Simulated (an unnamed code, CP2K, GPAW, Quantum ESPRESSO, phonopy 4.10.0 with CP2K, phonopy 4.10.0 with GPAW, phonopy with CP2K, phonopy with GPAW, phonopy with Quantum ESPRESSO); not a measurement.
# ZrO2 (Cubic zirconia): phonons from several programs, part 2 of 3

Wanted: supercells of ZrO2 (Cubic zirconia) of one size, with several sources of forces.

Quantum ESPRESSO 7.5; DFT PBE, scalar-relativistic, plane waves, JTH PAW pseudopotentials (first level; the others are named where they enter).

So far, highest frequency (cm⁻¹): step 5 (force constants by phonopy, Quantum ESPRESSO PBE (own cell)) 664.

The database entry behind the starting cell differs from later determinations by our own check (about 0.5 % short), so it need not match the best structure at ambient conditions.

### Step 8. From forces to phonons, GPAW PBE (own cell)

Level of this step: DFT PBE, scalar-relativistic, plane waves, GPAW PAW setups (phonopy 4.10.0 with GPAW).

phonons.py

```python
import numpy as np
import phonopy

ph = phonopy.load('phonopy_disp.yaml', produce_fc=False, is_nac=False)
f = np.load('forces.npy')
ph.forces = f - f.mean(axis=1, keepdims=True)
ph.produce_force_constants()
ph.symmetrize_force_constants()
ph.run_mesh([2, 2, 2], is_gamma_center=True)
for q, w, x in zip(ph.mesh.qpoints, ph.mesh.weights, ph.mesh.frequencies):
    print('q', np.round(q, 4), 'weight', w, 'THz', np.round(x, 3))
ph.run_mesh([15, 15, 15], is_gamma_center=True)
ph.run_thermal_properties(temperatures=[100, 300], cutoff_frequency=0.05)
for t, F, S, C in zip(*ph.thermal_properties.thermal_properties):
    print(f'T {t:.0f} K  F {F:.3f} kJ/mol  S {S:.3f} J/K/mol  Cv {C:.3f} J/K/mol')
```

Started as:

```
> python phonons.py
```

The program printed:

```text
q [0. 0. 0.] weight 1 THz [-0.    -0.    -0.     6.628  6.628  6.628 16.591 16.591 16.591]
q [-0.5  0.   0. ] weight 4 THz [ 3.241  3.241  7.174 11.392 11.392 14.628 14.628 14.845 16.958]
q [-0.5 -0.5  0. ] weight 3 THz [-6.726  3.438  3.438  8.478  8.478 10.329 16.085 16.085 19.952]
T 100 K  F 17.849 kJ/mol  S 13.926 J/K/mol  Cv 22.689 J/K/mol
T 300 K  F 10.477 kJ/mol  S 58.323 J/K/mol  Cv 57.677 J/K/mol
```

Worked out from the results:

| Quantity | Value |
| --- | --- |
| lowest frequency on the path | -224.4 cm⁻¹ |
| highest optical zone-centre mode (no LO-TO term) | 553.4 cm⁻¹ |
| lowest optical zone-centre mode | 221.1 cm⁻¹ |
| lowest mode on the q mesh (acoustic ones at the zone centre apart) | -224.4 cm⁻¹ |

No LO-TO term; unit eigenvectors of the mass-weighted matrix. Modes at Γ, with each element's share of the kinetic energy:

```tsv
mode	frequency (cm⁻¹)	symmetry	Zr %	O %
1	0.0	T1u	74	26
2	0.0	T1u	74	26
3	0.0	T1u	74	26
4	221.1	T1u	26	74
5	221.1	T1u	26	74
6	221.1	T1u	26	74
7	553.4	T2g	0	100
8	553.4	T2g	0	100
9	553.4	T2g	0	100
```

Frequencies (cm⁻¹) at each irreducible wavevector; negative means imaginary. Frequencies by wavevector:

```tsv
q (fractions)	star	mode 1	mode 2	mode 3	mode 4	mode 5	mode 6	mode 7	mode 8	mode 9
0 0 0	1	0	0	0	221.1	221.1	221.1	553.4	553.4	553.4
-0.5 0 0	4	108.1	108.1	239.3	380	380	487.9	487.9	495.2	565.6
-0.5 -0.5 0	3	-224.4	114.7	114.7	282.8	282.8	344.5	536.5	536.5	665.5
```

Phonopy, no LO-TO term. Phonon branches along the path, in cm⁻¹:

```tsv
point	branch 1	branch 2	branch 3	branch 4	branch 5	branch 6	branch 7	branch 8	branch 9
Γ	0	0	0	221	221	221	553	553	553
X	-224	115	115	283	283	344	537	537	666
U	-77	114	192	290	304	352	524	548	642
jump to K	-77	114	192	290	304	352	524	548	642
Γ	0	0	0	221	221	221	553	553	553
L	108	108	239	380	380	488	488	495	566
W	109	154	166	254	254	442	442	612	615
X	-224	115	115	283	283	344	537	537	666
```

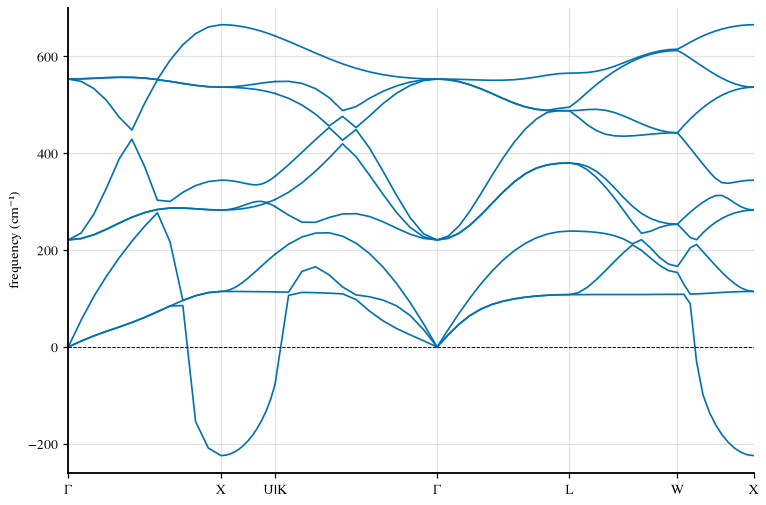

Phonon branches along the path.

The phonon density of states has structure finer than the step of the table below, so its rows give means over 100 cm⁻¹, whole bins alone (the curve runs from -229 to 694 cm⁻¹). Peaks (cm⁻¹: height): O 282.0: 0.0198, 433.0: 0.0120, 555.0: 0.0315; Zr 107.8: 0.0477, 229.7: 0.0147.

Phonopy on the run's constants, 19x19x19 mesh, Gaussian sigma 6.6 cm-1. Table of phonon density of states by wavenumber; means over each step; values in 1/cm⁻¹/cell:

```tsv
wavenumber (cm⁻¹)	O	Zr
-100	5.6e-4	3.5e-6
0	2.6e-4	3.6e-4
100	0.00163	0.0147
200	0.00385	0.00863
300	0.0131	0.00555
400	0.00999	5.2e-4
500	0.0154	1.7e-4
600	0.0144	7.3e-5
```

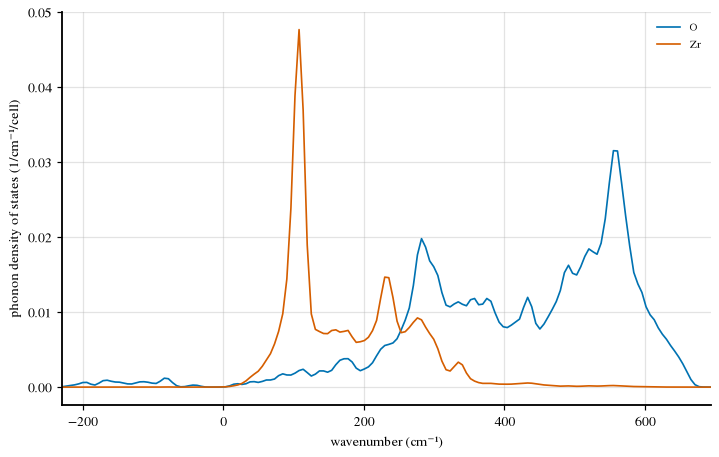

Phonon density of states, plotted against wavenumber.

The thermal lines of the log leave the imaginary modes out and are not taken as results.

The highest mode goes from 664.1 cm⁻¹ in the first level to 665.5 cm⁻¹, in a cell 0.5 % smaller.

### Step 9. Side by side: Quantum ESPRESSO PBE JTH PAW 50 (own cell) and GPAW PBE 650 (own cell)

Modes are matched by rank at each shared wavevector, so modes of unlike symmetry can be paired where their order differs.

Numbers from this step:

```
root-mean-square difference             : 1.99 cm⁻¹
largest difference                      : 3.9 cm⁻¹
root-mean-square difference on the path : 1.7 cm⁻¹
largest difference on the path          : 12.7 cm⁻¹
```

The 12 of 24 modes that differ most. Frequencies side by side:

```tsv
q (reciprocal lattice)	mode	Quantum ESPRESSO PBE JTH PAW 50 (own cell) (cm⁻¹)	GPAW PBE 650 (own cell) (cm⁻¹)
0 0 0	4	219.7	221.1
0 0 0	5	219.7	221.1
0 0 0	6	219.7	221.1
0 0 0	7	550.2	553.4
0 0 0	8	550.2	553.4
0 0 0	9	550.2	553.4
-0.5 0 0	6	484.7	487.9
-0.5 0 0	7	484.7	487.9
-0.5 -0.5 0	1	-220.5	-224.4
-0.5 -0.5 0	4	280.4	282.8
-0.5 -0.5 0	5	280.4	282.8
-0.5 -0.5 0	9	664.1	665.5
```

Lines: Quantum ESPRESSO PBE JTH PAW 50 (own cell). The phonon branches at the labelled points (cm⁻¹):

```tsv
point	branch 1	branch 2	branch 3	branch 4	branch 5	branch 6	branch 7	branch 8	branch 9
Γ	0	0	0	220	220	220	550	550	550
X	-220	115	115	280	280	344	536	536	664
U	-72	114	192	290	302	351	522	548	641
K	-72	114	192	290	302	351	522	548	641
Γ	0	0	0	220	220	220	550	550	550
L	108	108	240	379	379	485	485	494	565
W	109	153	167	253	253	441	441	611	614
X	-220	115	115	280	280	344	536	536	664
```

The same for GPAW PBE 650 (own cell):

(Unchanged from step 8.)

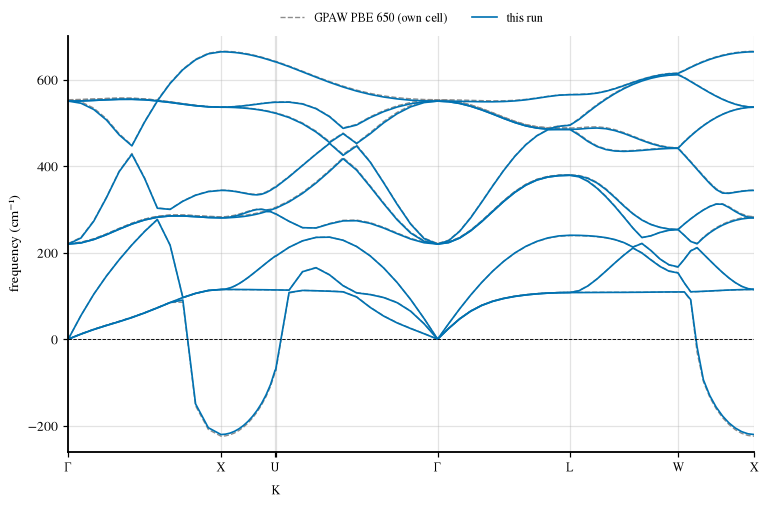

Phonon branches along the path; dashed: GPAW PBE 650 (own cell).

Differences on the mesh leave out the acoustic modes at Γ and count each listed wavevector once.

The largest difference on the solved modes is 3.9 cm⁻¹, 0.59 % of the first level's highest frequency, between 220i and 224i cm⁻¹ as paired by rank; along the path, away from Γ and branch by branch, the interpolated bands part by up to 13 cm⁻¹.

### Step 10. Relaxing the cell, CP2K PBE SZV-MOLOPT-SR-GTH

A level has its own equilibrium cell, which is sought here; levels that aren't relaxed below take the first one's cell. Gaussian orbitals (SZV-MOLOPT-SR-GTH) carry the states and a plane-wave grid the density; both limit the forces.

This step: DFT PBE, Gaussian and plane waves, SZV-MOLOPT-SR-GTH basis, GTH pseudopotentials (CP2K 2026.2).

relax.py

```python
import os
import numpy as np
from ase.io import read, write
from ase.units import Rydberg
from ase.calculators.cp2k import CP2K
from ase.constraints import FixSymmetry
from ase.optimize import BFGS
from ase.filters import FrechetCellFilter

INP = '''&FORCE_EVAL
 &DFT
  &XC
   &XC_FUNCTIONAL PBE
   &END
  &END
  &MGRID
   REL_CUTOFF 60
  &END
  &QS
   EPS_DEFAULT 1E-12
  &END
  &KPOINTS
   SCHEME MONKHORST-PACK 6 6 6
   GAMMA_CENTERED T
  &END
  &SCF
   EPS_SCF 2E-8
   SCF_GUESS ATOMIC
   ADDED_MOS 8
   &DIAGONALIZATION
   &END
   &MIXING
    METHOD BROYDEN_MIXING
    ALPHA 0.2
    NBUFFER 10
   &END
   &SMEAR
    METHOD FERMI_DIRAC
    ELECTRONIC_TEMPERATURE 300
   &END
  &END
 &END
&END'''

def calculator(label):
    return CP2K(command='mpirun -n 4 cp2k.psmp -s', label=label, xc=None, basis_set='SZV-MOLOPT-SR-GTH', basis_set_file='BASIS_MOLOPT',
                potential_file='GTH_POTENTIALS', pseudo_potential='GTH-PBE', cutoff=1200 * Rydberg, max_scf=200,
                stress_tensor=True, print_level='MEDIUM', inp=INP)

atoms = read('POSCAR')
atoms.set_constraint(FixSymmetry(atoms, symprec=1e-3))
atoms.calc = calculator('relax')
opt = BFGS(FrechetCellFilter(atoms), trajectory='relax.traj')
if not opt.run(fmax=0.002, steps=80):
    raise RuntimeError('relaxation not converged')
print('cell', atoms.cell.cellpar().round(4), 'volume per atom', round(atoms.get_volume() / len(atoms), 4))
```

POSCAR

```
Zr O 
 1.0000000000000000
    -2.5559225000000017    0.0000000000000000    2.5559225000000021
     0.0000000000000000    2.5559225000000021    2.5559225000000017
    -2.5559225000000017    2.5559225000000021    0.0000000000000000
 Zr  O  
   1   2
Direct
  0.0000000000000000  0.0000000000000000 -0.0000000000000000
  0.7500000000000000  0.7499999999999999  0.7500000000000001
  0.2500000000000000  0.2500000000000000  0.2500000000000000
```

Started as:

```
> python relax.py
```

The program printed:

```text
[clock times left out]
Step          Energy          fmax
BFGS:    0    -2157.707532        0.327431
BFGS:    1    -2157.711535        0.243263
BFGS:    2    -2157.716555        0.005338
BFGS:    3    -2157.716558        0.000091
cell [ 3.637  3.637  3.637 60.    60.    60.   ] volume per atom 11.3393
```

Relaxation path:

```tsv
step	energy less that of the first step (eV)	volume (Å³)
1	0.0000	33.39
2	-0.0040	33.55
3	-0.0090	34.01
4	-0.0090	34.02
```

```tsv
conventional cell, symmetrised	before	after	change
a (Å)	5.112	5.143	+0.6 %
b (Å)	5.112	5.143	+0.6 %
c (Å)	5.112	5.143	+0.6 %
volume (Å³/atom)	11.13	11.34	+1.9 %
```

Final coordinates:

```xyz
3
Lattice="-2.5717 0.0000 2.5717 0.0000 2.5717 2.5717 -2.5717 2.5717 0.0000" Properties=species:S:1:pos:R:3 pbc="T T T"
Zr    0.0000    0.0000    0.0000
O    -3.8576    3.8576    3.8576
O    -1.2859    1.2859    1.2859
```

Numbers from this step:

```
volume per atom : 11.34 Å³
```

Its volume is 1.9 % above that of the first level.

### Step 11. Displaced cells, CP2K PBE SZV-MOLOPT-SR-GTH (own cell)

forces.py

```python
import os
import numpy as np
from ase.io import read, write
from ase.units import Rydberg
from ase.calculators.cp2k import CP2K
from glob import glob

INP = '''&FORCE_EVAL
 &DFT
  &XC
   &XC_FUNCTIONAL PBE
   &END
  &END
  &MGRID
   REL_CUTOFF 60
  &END
  &QS
   EPS_DEFAULT 1E-12
  &END
  &KPOINTS
   SCHEME MONKHORST-PACK 2 2 2
   GAMMA_CENTERED T
  &END
  &SCF
   EPS_SCF 2E-8
   SCF_GUESS ATOMIC
   ADDED_MOS 48
   &DIAGONALIZATION
   &END
   &MIXING
    METHOD BROYDEN_MIXING
    ALPHA 0.2
    NBUFFER 10
   &END
   &SMEAR
    METHOD FERMI_DIRAC
    ELECTRONIC_TEMPERATURE 300
   &END
  &END
 &END
&END'''

def calculator(label):
    return CP2K(command='mpirun -n 4 cp2k.psmp -s', label=label, xc=None, basis_set='SZV-MOLOPT-SR-GTH', basis_set_file='BASIS_MOLOPT',
                potential_file='GTH_POTENTIALS', pseudo_potential='GTH-PBE', cutoff=1200 * Rydberg, max_scf=200,
                stress_tensor=False, print_level='MEDIUM', inp=INP)

forces = []
for name in sorted(glob('POSCAR-*')):
    atoms = read(name, format='vasp')
    atoms.calc = calculator(name.replace('POSCAR', 'disp'))
    forces.append(atoms.get_forces())
    print(name, 'energy', round(atoms.get_potential_energy(), 6), 'eV  largest force', round(float(abs(forces[-1]).max()), 5), 'eV/A', flush=True)
    atoms.calc.close()
np.save('forces.npy', np.array(forces))
```

POSCAR

```
Zr O 
 1.0000000000000000
    -2.5717328999999998    0.0000000000000000    2.5717328999999998
     0.0000000000000000    2.5717328999999998    2.5717328999999998
    -2.5717328999999998    2.5717329000000002    0.0000000000000000
 Zr  O  
   1   2
Direct
 -0.0000000000000000  0.0000000000000000 -0.0000000000000000
  0.7499999999999998  0.7499999999999999  0.7500000000000002
  0.2500000000000000  0.2500000000000000  0.2500000000000000
```

displace.py

```python
import phonopy
from phonopy.interface.calculator import read_crystal_structure, write_supercells_with_displacements

cell, info = read_crystal_structure('POSCAR', interface_mode='vasp')
ph = phonopy.Phonopy(cell, supercell_matrix=[2, 2, 2], primitive_matrix='P')
ph.generate_displacements(distance=0.02)
write_supercells_with_displacements('vasp', ph.supercell, ph.supercells_with_displacements)
ph.save('phonopy_disp.yaml')
print(len(ph.supercells_with_displacements), 'displaced supercells of', len(ph.supercell), 'atoms')
```

Started as:

```
> python displace.py
> python forces.py
```

The program printed:

```text
POSCAR-001 energy -17261.576636 eV  largest force 0.14692 eV/A
POSCAR-002 energy -17261.576368 eV  largest force 0.16296 eV/A
```

Numbers from this step:

```
net force left over, by displaced cell : 1.20e-4, 0.02218 eV/Å
```

The largest force components lie between 0.15 and 0.16 eV/Å. The forces don't sum to zero: up to 0.022 eV/Å is left over, a ripple of the grid that the frequencies inherit.

### Step 12. From forces to phonons, CP2K PBE SZV-MOLOPT-SR-GTH (own cell)

phonons.py is that of step 8.

Started as:

```
> python phonons.py
```

The program printed:

```text
q [0. 0. 0.] weight 1 THz [-0.     0.     0.     1.672  1.672  1.672 16.354 16.354 16.354]
q [-0.5  0.   0. ] weight 4 THz [ 0.97   0.97   7.765 11.461 11.461 14.416 14.416 14.843 16.38 ]
q [-0.5 -0.5  0. ] weight 3 THz [-8.667  2.039  2.039  7.969  7.969 10.024 16.736 16.736 19.714]
T 100 K  F 16.221 kJ/mol  S 23.561 J/K/mol  Cv 25.218 J/K/mol
T 300 K  F 6.736 kJ/mol  S 69.128 J/K/mol  Cv 57.575 J/K/mol
```

Worked out from the results:

* share of modes beyond 3i cm⁻¹ on the dense interpolated mesh: 0.0238
* lowest frequency on the path: -289.1 cm⁻¹
* highest optical zone-centre mode (no LO-TO term): 545.5 cm⁻¹
* lowest optical zone-centre mode: 55.78 cm⁻¹
* lowest mode on the q mesh (acoustic ones at the zone centre apart): -289.1 cm⁻¹

No LO-TO term; unit eigenvectors of the mass-weighted matrix. Modes at Γ, with each element's share of the kinetic energy:

```tsv
mode	frequency (cm⁻¹)	symmetry	Zr %	O %
1	0.0	T1u	74	26
2	0.0	T1u	74	26
3	0.0	T1u	74	26
4	55.8	T1u	26	74
5	55.8	T1u	26	74
6	55.8	T1u	26	74
7	545.5	T2g	0	100
8	545.5	T2g	0	100
9	545.5	T2g	0	100
```

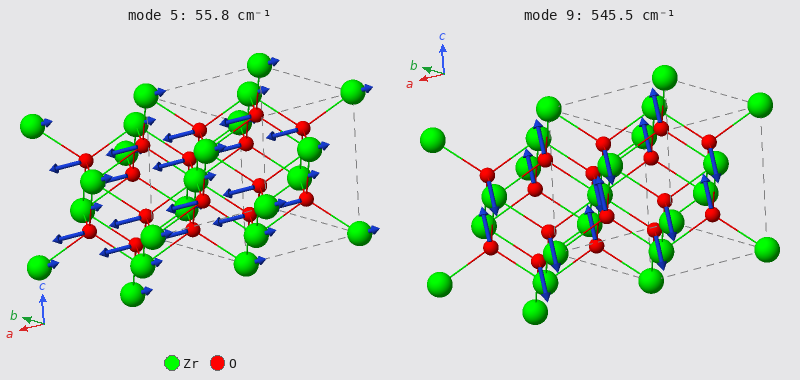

Displacement patterns of modes 5 and 9 at Γ; arrows are exaggerated. 2×1×1 conventional cells are drawn. Some periodic images of atoms are drawn too.

Frequencies (cm⁻¹) at each irreducible wavevector; negative means imaginary. Frequencies by wavevector:

```tsv
q (fractions)	star	mode 1	mode 2	mode 3	mode 4	mode 5	mode 6	mode 7	mode 8	mode 9
0 0 0	1	0	0	0	55.78	55.78	55.78	545.5	545.5	545.5
-0.5 0 0	4	32.36	32.36	259	382.3	382.3	480.9	480.9	495.1	546.4
-0.5 -0.5 0	3	-289.1	68.01	68.01	265.8	265.8	334.4	558.2	558.2	657.6
```

The thermal lines of the log leave the imaginary modes out and are not taken as results.

The highest mode goes from 664 cm⁻¹ in the first level to 658 cm⁻¹, in a cell 1.9 % larger, which alone would push it that way.

### Step 13. The two compared: Quantum ESPRESSO PBE JTH PAW 50 (own cell) and CP2K PBE SZV-MOLOPT-SR-GTH 1200 (own cell)

Modes are paired by rank here, not by symmetry.

Worked out from the results:

| Property | Result |
| --- | --- |
| root-mean-square difference | 65.63 cm⁻¹ |
| largest difference | 163.9 cm⁻¹ |
| root-mean-square difference on the path | 43.9 cm⁻¹ |
| largest difference on the path | 238.2 cm⁻¹ |

The 12 of 24 modes that differ most. Frequencies side by side:

```tsv
q (reciprocal lattice)	mode	Quantum ESPRESSO PBE JTH PAW 50 (own cell) (cm⁻¹)	CP2K PBE SZV-MOLOPT-SR-GTH 1200 (own cell) (cm⁻¹)
0 0 0	4	219.7	55.78
0 0 0	5	219.7	55.78
0 0 0	6	219.7	55.78
-0.5 0 0	1	107.7	32.36
-0.5 0 0	2	107.7	32.36
-0.5 0 0	3	240.1	259
-0.5 0 0	9	565	546.4
-0.5 -0.5 0	1	-220.5	-289.1
-0.5 -0.5 0	2	114.8	68.01
-0.5 -0.5 0	3	114.8	68.01
-0.5 -0.5 0	7	536.1	558.2
-0.5 -0.5 0	8	536.1	558.2
```

Lines: Quantum ESPRESSO PBE JTH PAW 50 (own cell). The phonon branches at the labelled points (cm⁻¹):

```tsv
point	branch 1	branch 2	branch 3	branch 4	branch 5	branch 6	branch 7	branch 8	branch 9
Γ	0	0	0	220	220	220	550	550	550
X	-220	115	115	280	280	344	536	536	664
U	-72	114	192	290	302	351	522	548	641
K	-72	114	192	290	302	351	522	548	641
Γ	0	0	0	220	220	220	550	550	550
L	108	108	240	379	379	485	485	494	565
W	109	153	167	253	253	441	441	611	614
X	-220	115	115	280	280	344	536	536	664
```

The same for CP2K PBE SZV-MOLOPT-SR-GTH 1200 (own cell):

```tsv
point	branch 1	branch 2	branch 3	branch 4	branch 5	branch 6	branch 7	branch 8	branch 9
Γ	0	0	0	56	56	56	546	546	546
X	-289	68	68	266	266	334	558	558	658
U	-178	55	181	278	294	340	539	560	642
K	-178	55	181	278	294	340	539	560	642
Γ	0	0	0	56	56	56	546	546	546
L	32	32	259	382	382	481	481	495	546
W	66	68	79	241	241	451	451	619	621
X	-289	68	68	266	266	334	558	558	658
```

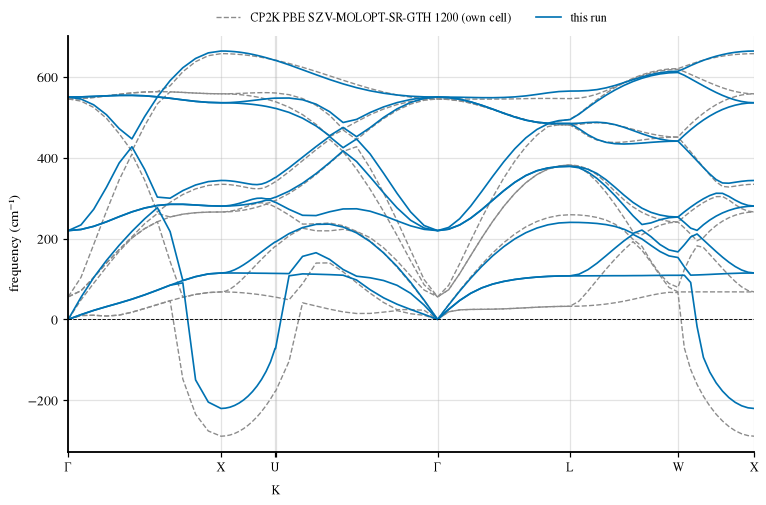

Phonon branches along the path; dashed: CP2K PBE SZV-MOLOPT-SR-GTH 1200 (own cell).

Differences on the mesh leave out the acoustic modes at Γ and count each listed wavevector once.

The largest difference on the solved modes is 163.9 cm⁻¹, 25 % of the first level's highest frequency, between 220 and 56 cm⁻¹ as paired by rank.

### Step 14. Forces on displaced supercells, GPAW PBE sz(dzp)

Atomic orbitals (sz(dzp)) on a grid make a smaller and less complete basis than plane waves.

This step: DFT PBE, scalar-relativistic, numerical atomic orbitals (sz(dzp)), GPAW PAW setups (GPAW 26.7.0).

forces.py

```python
import os
import numpy as np
from ase.io import read, write
from gpaw import GPAW, FermiDirac
from glob import glob
from ase.parallel import parprint, world

def calculator(label):
    return GPAW(mode='lcao', basis='sz(dzp)', h=0.14, xc='PBE', kpts={'size': (3, 3, 3), 'gamma': True},
                occupations=FermiDirac(0.01), convergence={'density': 1e-7}, maxiter=200, txt=label + '.txt')

forces = []
for name in sorted(glob('POSCAR-*')):
    atoms = read(name, format='vasp')
    atoms.calc = calculator(name.replace('POSCAR', 'disp'))
    forces.append(atoms.get_forces())
    parprint(name, 'energy', round(atoms.get_potential_energy(), 6), 'eV  largest force', round(float(abs(forces[-1]).max()), 5), 'eV/A', flush=True)
if world.rank == 0:
    np.save('forces.npy', np.array(forces))
```

POSCAR

```
Zr O 
 1.0000000000000000
    -2.5559225000000017    0.0000000000000000    2.5559225000000021
     0.0000000000000000    2.5559225000000021    2.5559225000000017
    -2.5559225000000017    2.5559225000000021    0.0000000000000000
 Zr  O  
   1   2
Direct
  0.0000000000000000  0.0000000000000000 -0.0000000000000000
  0.7500000000000000  0.7499999999999999  0.7500000000000001
  0.2500000000000000  0.2500000000000000  0.2500000000000000
```

displace.py is that of step 11.

Started as:

```
> python displace.py
> mpirun -n 4 gpaw python forces.py
```

The program printed:

```text
POSCAR-001 energy -205.446242 eV  largest force 0.243 eV/A
POSCAR-002 energy -205.44674 eV  largest force 0.18817 eV/A
```

Worked out from the results:

```yaml
net_force_left_over_by_displaced_cell: 0.00123, 0.00355 eV/Å
```

The largest force components lie between 0.19 and 0.24 eV/Å.

### Step 15. From forces to phonons, GPAW PBE sz(dzp)

phonons.py is that of step 12.

Started as:

```
> python phonons.py
```

The program printed:

```text
q [0. 0. 0.] weight 1 THz [-0.    -0.     0.     8.292  8.292  8.292 17.784 17.784 17.784]
q [-0.5  0.   0. ] weight 4 THz [ 3.903  3.903  9.051 12.397 12.397 15.267 15.635 15.635 17.36 ]
q [-0.5 -0.5  0. ] weight 3 THz [-6.034  4.693  4.693  9.92   9.92  10.819 16.927 16.927 20.487]
T 100 K  F 19.738 kJ/mol  S 9.999 J/K/mol  Cv 18.939 J/K/mol
T 300 K  F 13.587 kJ/mol  S 51.050 J/K/mol  Cv 55.949 J/K/mol
```

Worked out from the results:

* share of modes beyond 3i cm⁻¹ on the dense interpolated mesh: 0.0064
* lowest frequency on the path: -201.3 cm⁻¹
* highest optical zone-centre mode (no LO-TO term): 593.2 cm⁻¹
* lowest optical zone-centre mode: 276.6 cm⁻¹
* lowest mode on the q mesh (acoustic ones at the zone centre apart): -201.3 cm⁻¹

(Part 2 of 3 ends here.)

[Host names and launcher messages were left out of these logs when they were recorded.]

[Logs are printed without paths, hosts, clocks, repeated set-up lines and the standing remarks that a program may print on its own settings, such as how far it seeks lower states.]

[Hosts, paths, dates, database ids (printed as entryN), source tags and the programs' standing remarks are cut or masked in the printed files.]
